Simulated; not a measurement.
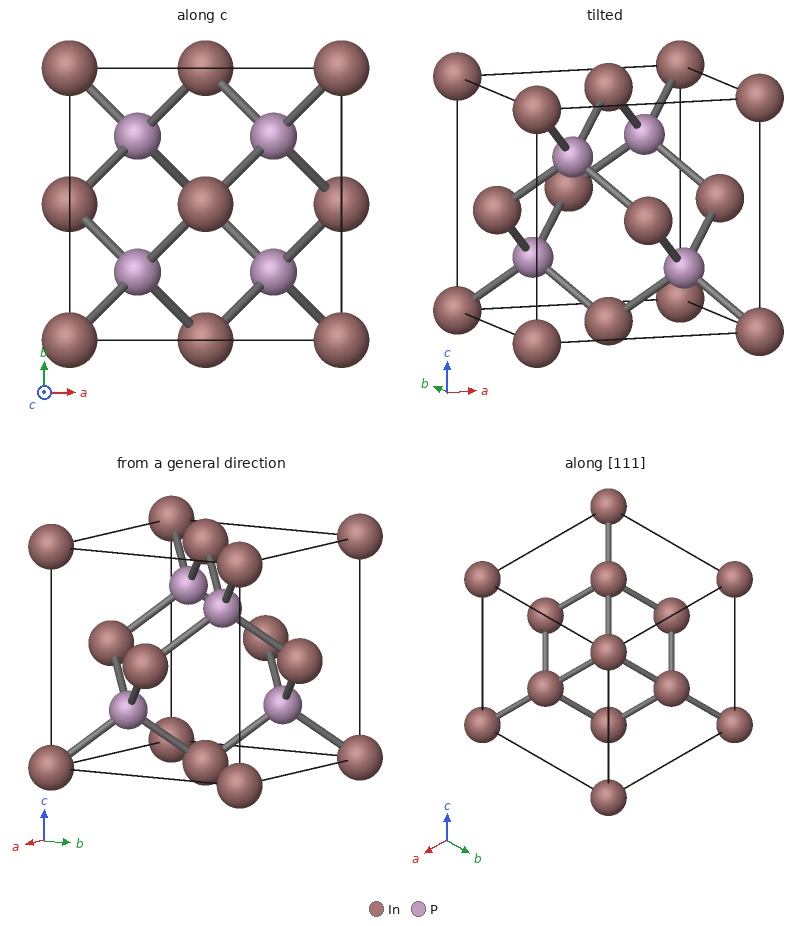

The figure gives a ball-and-stick picture of the atoms, viewed along the c axis, slightly off an axis, from a general direction and along [111]. Atoms at the boundary of the conventional unit cell (the box) are drawn once for each face, edge or corner they touch.

What is the formula unit?

Answer. InP. The cell holds 4 In, 4 P, counting shared atoms by their share.

Which prototype does it follow?

Answer. Zinc blende (sphalerite type).

Which atoms are bonded to P?

Answer. Each P has four In in a tetrahedral arrangement.

The structure comes from a structure as deposited in the Crystallography Open Database. The cell was then strained or its atoms displaced on purpose. The atoms were relaxed in a fixed cell with DFT, PBE, plane-wave PAW, scalar-relativistic, frozen cores.

At this level of theory the cell isn't at rest (compressed, at 8 GPa), so its distances can differ from those at equilibrium, the more so the softer the solid.

The run behind this (2 atoms in its input) needed 19 s (wall time) on one thread of Intel Xeon at 2.5 GHz (Skylake/Cascade Lake), with a peak memory of 0.41 GiB. The host was shared, so the time is rough. The program was a development build.
